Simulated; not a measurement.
**Quasiparticle gap of CsCu2I3 (Cmcm)**

Aim: the quasiparticle gap of CsCu2I3 (Cmcm), starting from r2SCAN.

Program: an electronic-structure code. Level of theory: r2SCAN, then G0W0 on it, plane waves, PAW. Results are calculated unless marked as measured.

In doubt: one-shot GW on d or f shells is unsure (step 3), so the values of those runs are not to be relied on.

## Step 1: The structure

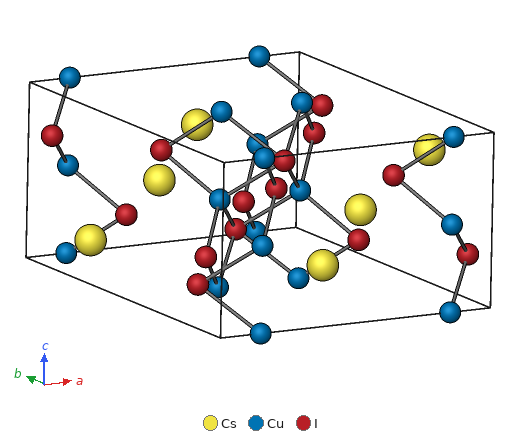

The starting structure, seen slightly off an axis (caesium yellow, copper blue, iodine red). This picture shows the conventional cell, with its axes. Some periodic images of atoms are drawn too.

The cell and positions come from the Crystallography Open Database and are kept as given unless a step says otherwise. Spin-orbit coupling is left out unless a step names it. The default PAW set here is soft_2. Its files were made with PBE.

## Step 2: The r2SCAN band structure

The cheap functional maps the bands first; the places of the edges decide which points the dearer methods must see.

This step: DFT, r2SCAN, plane waves, PAW.

Contents of input.yaml:

```yaml
crystal:
  lattice:
    - [5.27395, -6.58625, 0.0]
    - [5.27395, 6.58625, 0.0]
    - [0.0, 0.0, 6.09718]
  atoms:
    - { symbol: Cs, position: [0.3278, 0.6722, 0.25] }
    - { symbol: Cs, position: [0.6722, 0.3278, 0.75] }
    - { symbol: Cu, position: [0.851, 0.851, 0.0] }
    - { symbol: Cu, position: [0.149, 0.149, 0.5] }
    - { symbol: Cu, position: [0.149, 0.149, 0.0] }
    - { symbol: Cu, position: [0.851, 0.851, 0.5] }
    - { symbol: I, position: [0.8796, 0.1204, 0.25] }
    - { symbol: I, position: [0.1204, 0.8796, 0.75] }
    - { symbol: I, position: [0.836, 0.598, 0.25] }
    - { symbol: I, position: [0.164, 0.402, 0.75] }
    - { symbol: I, position: [0.598, 0.836, 0.75] }
    - { symbol: I, position: [0.402, 0.164, 0.25] }
kpoints:
  mp_grid: { grid: [4, 4, 4] }
  band_path:
    path:
      - [[0.0, 0.0, 0.0], [-0.5, 0.5, 0.0], [-0.41030077, 0.58969923, 0.0]]
      - [[0.41030077, 0.41030077, 0.0], [0.0, 0.0, 0.0], [0.0, 0.0, 0.5], [0.41030077, 0.41030077, 0.5]]
      - [[-0.41030077, 0.58969923, 0.5], [-0.5, 0.5, 0.5], [-0.5, 0.5, 0.0]]
      - [[0.0, 0.0, 0.0], [0.0, 0.5, 0.0], [0.0, 0.5, 0.5], [0.0, 0.0, 0.5], [-0.5, 0.5, 0.5]]
    npoints: 10
hamiltonian:
  xc: r2scan
scf:
  occupations: { method: fermi_dirac, width: 0.02 }
  n_extra_bands: 8
output:
  eigenvalues: true
  forces: true
  stress: true
```

On the command line:

```
$ dft run input.yaml --threads 24 --pin off --max-ram 82944MiB --backend cuda --events-out ev --progress --plain --runs-dir out --devices 1 --max-vram 78GiB
```

Numbers of over 12 decimals in the logs are rounded to 6 here.

Output:

```text
scf.n_extra_bands = 8 over 98 filled bands (N_el = 196.0): the run solves 106 bands
GPUs: using 1 of 1 available (devices: 1).
Engine: dft, aarch64-unknown-linux-gnu
Pseudopotentials: kind: paw
Pseudopotential: Cs, paw, valence charge 9, recommended cutoff 500 eV (meta_gga), Cs.paw
Pseudopotential: Cu, paw, valence charge 19, recommended cutoff 500 eV (meta_gga), Cu.paw
Pseudopotential: I, paw, valence charge 17, recommended cutoff 500 eV (meta_gga), I.paw
Functional definition: r2SCAN
  parameter k0 = 0.174
  parameter k1 = 0.065
  parameter a1 = 4.9479
  exchange = r2scan_x(k0 = k0, k1 = k1, a1 = a1)
  correlation = r2scan_c
[...]
Crystal: 12 atoms, lattice volume = 423.578 Å³
Basis set: ecut = 500 eV, 10765 PW (Γ), exchange–correlation on 256×256×180 points (64 copies of the dense FFT grid, shifted against one another)
Bands: 106, of which v1, the nominal top of the filled ones, is band 98 counted from 1 (97 counted from 0)
Symmetry: 8 space group operations
Space group: Cmcm (ITA 63), of the structure as read, at distance tolerance 7.5e-5 Å
k-points: 21 of 64
Non-local potential: Cs, projectors of the file, l = 0: 3, l = 1: 2, l = 2: 2, l = 3: 2
Non-local potential: Cu, projectors of the file, l = 0: 3, l = 1: 2, l = 2: 3, l = 3: 1
Non-local potential: I, projectors of the file, l = 0: 2, l = 1: 2, l = 2: 2, l = 3: 2
PAW form: soft (Blöchl's): semilocal exchange-correlation on the pseudo side does not see the compensation charge
PAW frozen core: Cs, regenerated for the run's functional (the file was generated under x = pbe(κ = 0.804, μ = 0.219515), c = pbe(β = 0.066725))
PAW frozen core: Cu, regenerated for the run's functional (the file was generated under x = pbe(κ = 0.804, μ = 0.219515), c = pbe(β = 0.066725))
PAW frozen core: I, regenerated for the run's functional (the file was generated under x = pbe(κ = 0.804, μ = 0.219515), c = pbe(β = 0.066725))
PAW one-centre angular grid: Cs, 302 points (default); XC on 160 Gauss nodes
PAW one-centre angular grid: Cu, 590 points (default); XC on 160 Gauss nodes
PAW one-centre angular grid: I, 590 points (default); XC on 160 Gauss nodes
Initial density: superposition of atomic densities (neutral atoms: chi_scale 0, normalization atom), corrected by the library's trained network
Initial wavefunctions: pseudopotential atomic-orbital guess
[...]
Functional: x = r2scan, c = r2scan; τ floored in thin density (d = 2e-4 eV/Å³)
SCF iter   1: F=—  HF=-83073.818213 eV  |F-HF|=—  |Δ(HF+E_count)|=         —  Δρ=1.66e-2  dr2=6.98e-1  dr2_τ=7.67e-3  ethr=1.77e-3  ⟨swp⟩=7.5  Hψ=9584  notcnv=0
preconditioner: auto → Resta (q_TF=auto, 2.399 Å⁻¹)  ε∞=5.5  [insulator: Δε(μ)=2.711 eV  Ē_g=8.471 eV  σ=0.020 eV  W_gap=1.00  n_scr=96 (ndim 8)  ℏωp=18.0 eV  f_vac=0.164  D(μ)=0.00/eV (n_scr^D=0)  ε∞_Penn≈5.5]
SCF iter   2: F=—  HF=-83073.824281 eV  |F-HF|=—  |Δ(HF+E_count)|=   6.07e-3  Δρ=9.13e-3  dr2=2.09e-1  dr2_τ=5.91e-3  ethr=3.56e-4  ⟨swp⟩=3.0  Hψ=4999  notcnv=0  defer=60
SCF iter   3: F=—  HF=-83073.739354 eV  |F-HF|=—  |Δ(HF+E_count)|=   8.49e-2  Δρ=3.54e-3  dr2=3.55e-2  dr2_τ=4.12e-4  ethr=1.06e-4  ⟨swp⟩=2.2  Hψ=4349  notcnv=0  defer=60
SCF iter   4: F=—  HF=-83073.733079 eV  |F-HF|=—  |Δ(HF+E_count)|=   6.28e-3  Δρ=4.32e-4  dr2=1.09e-3  dr2_τ=5.34e-5  ethr=1.81e-5  ⟨swp⟩=2.0  Hψ=3281  notcnv=0  defer=59
SCF iter   5: F=—  HF=-83073.734363 eV  |F-HF|=—  |Δ(HF+E_count)|=   1.28e-3  Δρ=1.92e-4  dr2=2.01e-4  dr2_τ=6.47e-6  ethr=5.57e-7  ⟨swp⟩=2.0  Hψ=3259  notcnv=0  defer=59
SCF iter   6: F=—  HF=-83073.733557 eV  |F-HF|=—  |Δ(HF+E_count)|=   8.06e-4  Δρ=9.38e-5  dr2=2.59e-5  dr2_τ=3.56e-7  ethr=1.02e-7  ⟨swp⟩=2.0  Hψ=3217  notcnv=0  defer=59
SCF iter   7: F=—  HF=-83073.734949 eV  |F-HF|=—  |Δ(HF+E_count)|=   1.39e-3  Δρ=2.12e-5  dr2=2.04e-6  dr2_τ=2.18e-8  ethr=1.32e-8  ⟨swp⟩=2.0  Hψ=3063  notcnv=0  defer=59
SCF iter   8: F=—  HF=-83073.734949 eV  |F-HF|=—  |Δ(HF+E_count)|=   2.80e-7  Δρ=6.71e-6  dr2=2.11e-7  dr2_τ=5.52e-9  ethr=1.04e-9  ⟨swp⟩=2.0  Hψ=3889  notcnv=0  defer=59
SCF iter   9: F=-83073.734950 eV  HF=-83073.734950 eV  |F-HF|=5.15e-9  |Δ(HF+E_count)|=   1.06e-7  Δρ=1.80e-6  dr2=2.05e-8  dr2_τ=2.21e-10  ethr=5.10e-11  ⟨swp⟩=11.4  Hψ=10313  notcnv=0
SCF 1 converged in 9 iterations: F = -83073.734950 eV  dr2 = 2.05e-8
  greatest PAW one-centre occupation: 1.000 electrons in one spin orbital (limit 2), on the Cu atom at site 5 (counted from 0), in its partial waves of l = 0
concurrent solve slots: 23 of 24 are kept, ahead of what memory takes: no pass of the eigensolver takes more rounds on 23
[...]
NSCF: frozen V_eff on 114 k-points
SCF converged after 9 iterations
Free energy (F): -83073.734950 eV
Harris-Foulkes:  -83073.734950 eV  (|F-HF|=5.15e-9)
Internal energy: -83073.734950 eV  (E = F + TS)
E sigma→0 (E₀):  -83073.734950 eV
Fermi energy:    7.490012 eV
--- Per-component energies (eV) ---
  E_band       = -4673.622698
  E_kinetic    = 2619.044403
  E_local      = -44831.667559  (includes V_loc(G=0)·N_el)
  E_nonlocal   = 1165.693339
  E_hartree    = 21279.441195
  E_xc         = -1376.171607
  E_vxc        = -1596.326428  (∫ρ·V_xc dr)
  E_paw        = -45994.141216  (= ΣΔE_a)
  E_vpaw       = -4685.377968  (= ΣTr[D̂ρ^β])
  E_aug_tail   = 0.000415  (compensation charges beyond the density's cutoff)
  E_vtau       = 96.109057  (kinetic-family band-sum trace: ∫τ·v_τ [+ j·A + Jᵃ·Aᵃ] dr)
  E_ewald      = -15935.267565
  E_core_change = -0.666355  (= ΣΔE_core)
  E_smearing   = -0.000000  (= −TS)
  E_closure    = -0.000000  (closes the sum)
  Σ components = -83073.734950   (vs F -83073.734950, Δ=0.00e0)
--- Forces (eV/Å), atoms counted from 1 ---
  atom   1  Cs     0.00000000     0.00013092     0.00000000
  atom   2  Cs    -0.00000000    -0.00013092    -0.00000000
  atom   3  Cu     0.11299644     0.00000000     0.00000000
  atom   4  Cu    -0.11299644     0.00000000     0.00000000
  atom   5  Cu    -0.11299644    -0.00000000    -0.00000000
  atom   6  Cu     0.11299644     0.00000000    -0.00000000
  atom   7  I     -0.00000000    -0.17752467     0.00000000
  atom   8  I      0.00000000     0.17752467    -0.00000000
  atom   9  I      0.05464735     0.01938847    -0.00000000
  atom  10  I     -0.05464735    -0.01938847     0.00000000
  atom  11  I      0.05464735    -0.01938847     0.00000000
  atom  12  I     -0.05464735     0.01938847    -0.00000000
  max |Σ_I F_I| component: 6.94e-18 eV/Å
--- Stress (GPa, compression-positive) ---
       -0.077427       0.000000      -0.000000
        0.000000       0.052851       0.000000
       -0.000000       0.000000      -0.283222
  P = ⅓ Tr σ = -0.1026 GPa (-1.026 kbar)
--- Band table (eV; the first three rows and the last of 21) ---
  k-point 0: bands = ["-108.6262", "-108.6261", "-108.6259", "-108.6258", "-64.5125", "-64.5123", "-64.5063", "-64.5061", "-64.4990", "-64.4985", "-64.4970", "-64.4965", "-64.4932", "-64.4930", "-64.4924", "-64.4923", "-40.0834", "-40.0830", "-40.0776", "-40.0775", "-40.0762", "-40.0761", "-40.0697", "-40.0697", "-40.0642", "-40.0641", "-39.5948", "-39.5948", "-39.5945", "-39.5945", "-39.5918", "-39.5918", "-39.5918" [...]
  k-point 1: bands = ["-108.6262", "-108.6261", "-108.6259", "-108.6259", "-64.5116", "-64.5114", "-64.5072", "-64.5070", "-64.4990", "-64.4986", "-64.4969", "-64.4965", "-64.4931", "-64.4929", "-64.4925", "-64.4924", "-40.0833", "-40.0831", "-40.0776", "-40.0775", "-40.0762", "-40.0761", "-40.0697", "-40.0697", "-40.0641", "-40.0641", "-39.5948", "-39.5947", "-39.5946", "-39.5945", "-39.5918", "-39.5918", "-39.5918" [...]
  k-point 2: bands = ["-108.6260", "-108.6260", "-108.6260", "-108.6260", "-64.5094", "-64.5094", "-64.5092", "-64.5092", "-64.4988", "-64.4988", "-64.4967", "-64.4967", "-64.4928", "-64.4928", "-64.4927", "-64.4927", "-40.0832", "-40.0832", "-40.0776", "-40.0776", "-40.0762", "-40.0762", "-40.0697", "-40.0697", "-40.0641", "-40.0641", "-39.5947", "-39.5947", "-39.5946", "-39.5946", "-39.5918", "-39.5918", "-39.5918" [...]
  k-point 20: bands = ["-108.6260", "-108.6260", "-108.6260", "-108.6260", "-64.5094", "-64.5094", "-64.5092", "-64.5092", "-64.4988", "-64.4988", "-64.4967", "-64.4967", "-64.4928", "-64.4928", "-64.4927", "-64.4927", "-40.0832", "-40.0832", "-40.0776", "-40.0776", "-40.0762", "-40.0762", "-40.0697", "-40.0697", "-40.0641", "-40.0641", "-39.5947", "-39.5947", "-39.5946", "-39.5946", "-39.5918", "-39.5918", "-39.5918 [...]
```

Wall time 4.8 s (1 × NVIDIA GB200 (shared by 2 runs) with 24 threads of Arm Neoverse V2, shared host); peak memory 1.6 GiB.

Numbers from this step:

```yaml
pressure: -0.1026 GPa
filled_bands: 98
gap: 2.497 eV
valence_top_at: Γ
conduction_bottom_at: Γ
least_direct_gap: 2.497 eV
```

The gap is direct, at Γ.

The electronic bands at the labelled points (eV, zero at the top of the highest nominally filled band):

```csv
point,band 95,band 96,band 97,band 98,band 99,band 100,band 101,band 102
Γ,-0.66,-0.21,-0.19,0.00,2.50,3.32,3.42,3.44
Y,-0.72,-0.71,-0.24,-0.21,3.50,3.77,3.85,4.08
C0,-0.72,-0.62,-0.24,-0.22,3.51,3.79,3.82,4.16
jump to Σ0,-0.72,-0.62,-0.24,-0.22,3.51,3.79,3.82,4.16
Γ,-0.66,-0.21,-0.19,0.00,2.50,3.32,3.42,3.44
Z,-0.39,-0.39,-0.36,-0.36,3.12,3.12,3.35,3.35
A0,-0.47,-0.47,-0.31,-0.31,4.11,4.11,4.19,4.19
jump to E0,-0.47,-0.47,-0.31,-0.31,4.11,4.11,4.19,4.19
T,-0.45,-0.45,-0.31,-0.31,4.16,4.16,4.35,4.35
Y,-0.72,-0.71,-0.24,-0.21,3.50,3.77,3.85,4.08
jump to Γ,-0.66,-0.21,-0.19,0.00,2.50,3.32,3.42,3.44
S,-0.61,-0.50,-0.25,-0.11,3.45,3.60,3.64,3.69
R,-0.40,-0.40,-0.36,-0.36,3.53,3.53,3.97,3.97
Z,-0.39,-0.39,-0.36,-0.36,3.12,3.12,3.35,3.35
T,-0.45,-0.45,-0.31,-0.31,4.16,4.16,4.35,4.35
```

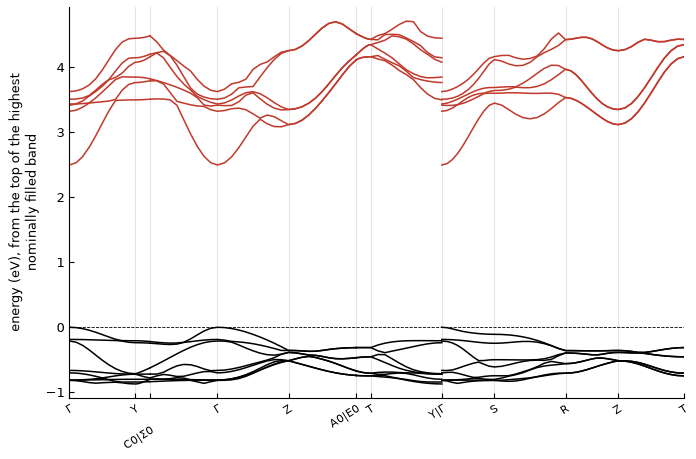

Electronic bands along the path; lines of filled and empty bands in two colours.

## Step 3: One-shot GW

G0W0 replaces the xc potential by the self-energy, built once from these orbitals. Only a window of levels is corrected, while the sums run over the empty bands that the input names.

This step: G0W0 on r2SCAN, plane waves, PAW.

input.yaml, the sections that differ from step 2:

```yaml
kpoints:
  mp_grid: { grid: [2, 2, 2] }
scf:
  occupations: { method: fixed }
gw:
  n_empty_bands: 961
  ecut_chi: 100.0
  qp_bands: [v4, c4]
  qp_kpoints: band_edges
  screening: { model: contour_deformation }
# crystal, hamiltonian: as in step 2
# output: removed
```

Output:

```text
GPUs: using 1 of 1 available (devices: 1).
[...]
Crystal: 12 atoms, lattice volume = 423.578 Å³
Basis set: ecut = 500 eV, 10765 PW (Γ), exchange–correlation on 256×256×180 points (64 copies of the dense FFT grid, shifted against one another)
Bands: 118, of which v1, the nominal top of the filled ones, is band 98 counted from 1 (97 counted from 0)
Symmetry: 8 space group operations
[...]
k-points: 6 of 8
[...]
SCF iter   1: F=—  HF=-83073.777029 eV  |F-HF|=—  |Δ(HF+E_count)|=         —  Δρ=1.66e-2  dr2=6.99e-1  dr2_τ=7.73e-3  ethr=1.77e-3  ⟨swp⟩=5.3  Hψ=2276  notcnv=0  defer=100
[...]
SCF iter   9: F=-83073.692983 eV  HF=-83073.692983 eV  |F-HF|=1.28e-9  |Δ(HF+E_count)|=   7.82e-8  Δρ=1.75e-6  dr2=1.41e-8  dr2_τ=1.01e-10  ethr=5.10e-11  ⟨swp⟩=15.5  Hψ=3821  notcnv=0
SCF 1 converged in 9 iterations: F = -83073.692983 eV  dr2 = 1.41e-8
[...]
SCF converged after 9 iterations
[...]
--- G₀W₀: contour deformation, 7 samples at zero and on the imaginary axis and 1 off it, 8 q-points, 961 empty bands' worth ---
  eigenvalues of the whole cell's RPA ε∞ on this k-mesh (on a slab, of 1 + 4πα/V) = 3.8059, 3.8837, 3.9416; static W/v taken at q = 0 is 0.257283
  bands read: the sum over 1059 bands ends inside a degenerate multiplet in 3 slots, whose members it reads at an even weight; the widest, k=1: bands 1059 to 1060 (counted from 1) at 1/2 each
  gw.qp_kpoints: band_edges: 6 of 6 stored k-points solved, in 1 pass; an edge of the gap read off the rows below is read off those points alone
    ik  band        ε_KS         Σx   Σc(E_QP)       V_xc       Z   E_QP_lin       E_QP  E_QP is
     0    95      5.5798   -36.1750     5.9657   -29.5896  0.7181     4.9514     4.9601  root
     0    96      6.0319   -32.4423     4.8176   -27.0039  0.7405     5.4038     5.4111  root
     0    97      6.0570   -35.6486     5.4683   -29.6028  0.7301     5.4728     5.4795  root
     0    98      6.2437   -34.9115     5.1931   -29.1507  0.7357     5.6700     5.6760  root
     0    99      8.7399    -6.8001    -3.5998   -10.6903  0.8227     9.0312     9.0303  root
     0   100      9.5652    -7.9189    -2.9486   -11.1944  0.8177     9.8934     9.8922  root
     0   101      9.6592    -7.8597    -3.4771   -11.8778  0.8099    10.2039    10.2002  root
     0   102      9.6776    -8.5271    -3.6867   -12.8665  0.8060    10.3357    10.3303  root
     1    95      5.8566   -37.3289     6.0296   -30.7210  0.7199     5.2712     5.2783  root
     1    96      5.8566   -37.3289     6.0296   -30.7210  0.7199     5.2712     5.2783  root
     1    97      5.8869   -37.6305     6.0501   -31.0146  0.7195     5.3142     5.3211  root
     1    98      5.8869   -37.6305     6.0501   -31.0146  0.7195     5.3142     5.3211  root
     1    99      9.3608    -7.3104    -3.5895   -11.3556  0.8144     9.8190     9.8165  root
     1   100      9.3608    -7.3104    -3.5895   -11.3556  0.8144     9.8190     9.8165  root
     1   101      9.5933    -8.0006    -3.6396   -12.1773  0.8104    10.1340    10.1304  root
     1   102      9.5933    -8.0006    -3.6396   -12.1773  0.8104    10.1340    10.1304  root
     2    95      5.6333   -36.6247     6.0370   -29.9860  0.7169     5.0235     5.0316  root
     2    96      5.7443   -35.6752     5.7258   -29.3301  0.7241     5.1169     5.1251  root
     2    97      5.9979   -36.1490     5.6387   -29.9374  0.7268     5.4183     5.4250  root
     2    98      6.1353   -34.8893     5.2685   -29.0427  0.7337     5.5508     5.5572  root
     2    99      9.6923    -7.7360    -3.7354   -11.8822  0.8118    10.1053    10.1031  root
     2   100      9.8429    -8.3096    -3.3297   -12.1006  0.8103    10.3069    10.3043  root
     2   101      9.8848    -8.1915    -3.6613   -12.4590  0.8056    10.4959    10.4910  root
     2   102      9.9315    -8.9012    -3.8495   -13.4415  0.8014    10.6287    10.6224  root
     3    95      5.8486   -38.4887     6.2456   -31.6853  0.7162     5.2840     5.2907  root
     3    96      5.8486   -38.4887     6.2456   -31.6853  0.7162     5.2840     5.2907  root
     3    97      5.8844   -37.3955     6.0046   -30.8186  0.7204     5.3051     5.3121  root
     3    98      5.8844   -37.3955     6.0046   -30.8186  0.7204     5.3051     5.3121  root
     3    99      9.7781    -8.2953    -3.7519   -12.5900  0.8070    10.3248    10.3210  root
     3   100      9.7781    -8.2953    -3.7519   -12.5900  0.8070    10.3248    10.3210  root
     3   101     10.2119    -8.3471    -3.7863   -12.7043  0.8048    10.7872    10.7827  root
     3   102     10.2119    -8.3471    -3.7863   -12.7043  0.8048    10.7872    10.7827  root
     4    95      5.5215   -38.8638     6.5908   -31.6915  0.7071     4.9320     4.9400  root
     4    96      5.5290   -37.2100     6.2598   -30.3422  0.7125     4.9124     4.9210  root
     4    97      6.0063   -35.9509     5.5861   -29.7891  0.7273     5.4239     5.4306  root
     4    98      6.0369   -36.1964     5.6168   -30.0072  0.7276     5.4580     5.4646  root
     4    99      9.7410    -8.1920    -3.8746   -12.7530  0.8044    10.4335    10.4274  root
     4   100     10.0083    -7.5553    -3.6670   -11.6488  0.8125    10.4371    10.4347  root
     4   101     10.0916    -7.5076    -3.7497   -11.8477  0.8067    10.6867    10.6819  root
     4   102     10.3203    -7.2772    -3.3196   -10.8805  0.8163    10.6051    10.6041  root
     5    95      5.7889   -37.5646     6.0782   -30.9134  0.7183     5.2088     5.2160  root
     5    96      5.7889   -37.5646     6.0782   -30.9134  0.7183     5.2088     5.2160  root
     5    97      5.9314   -37.9622     6.0609   -31.3416  0.7200     5.3652     5.3718  root
     5    98      5.9314   -37.9622     6.0609   -31.3416  0.7200     5.3652     5.3718  root
     5    99     10.4051    -7.9325    -3.9334   -12.4676  0.8044    11.0120    11.0068  root
     5   100     10.4051    -7.9325    -3.9334   -12.4676  0.8044    11.0120    11.0068  root
     5   101     10.5910    -8.5749    -3.9931   -13.2309  0.8003    11.2604    11.2539  root
     5   102     10.5910    -8.5749    -3.9931   -13.2309  0.8003    11.2604    11.2539  root
```

Wall time 14 s (1 × NVIDIA GB200 (shared by 2 runs) with 24 threads); peak memory 4.8 GiB; 46 s of CPU time.

This step gave:

```yaml
bands_summed: 1059
rpa_eps_infinity_on_this_mesh_eigenvalues: 3.806, 3.884, 3.942
plane_waves_in_the_screening_matrix: 955
q_points_in_the_mesh: 8
g0w0_gap_on_the_mesh: 3.354 eV
k_of_the_valence_top: 0, 0, 0
k_of_the_conduction_bottom: 0, 0, 0
starting_gap_on_the_mesh: 2.496 eV
z_at_the_valence_top: 0.7357
z_at_the_conduction_bottom: 0.8227
least_direct_g0w0_gap_on_the_computed_points: 3.354 eV
```

The gap on the mesh goes from 2.50 eV to 3.35 eV, a correction of +0.86 eV. Between the two edge states, bare exchange in place of the xc potential would open the gap by 9.65 eV, and correlation takes back 8.79 eV.

[end of part 1 of 2]

[Paths, hosts, dates, memory and timing lines, banners, echoed tables and standing remarks are left out of the program output.]

[Logs are printed without paths, hosts, clocks, repeated set-up lines and the standing remarks that a program may print on its own settings, such as how far it seeks lower states.]

[Runs of the session that timed out or met a known fault of the program may be left out.]

[Cells called generated may have been cut or substituted from an entry of the Crystallography Open Database or the Materials Project.]

[Hosts, paths, dates, database ids (printed as entryN), source tags and the programs' standing remarks are cut or masked in the printed files.]
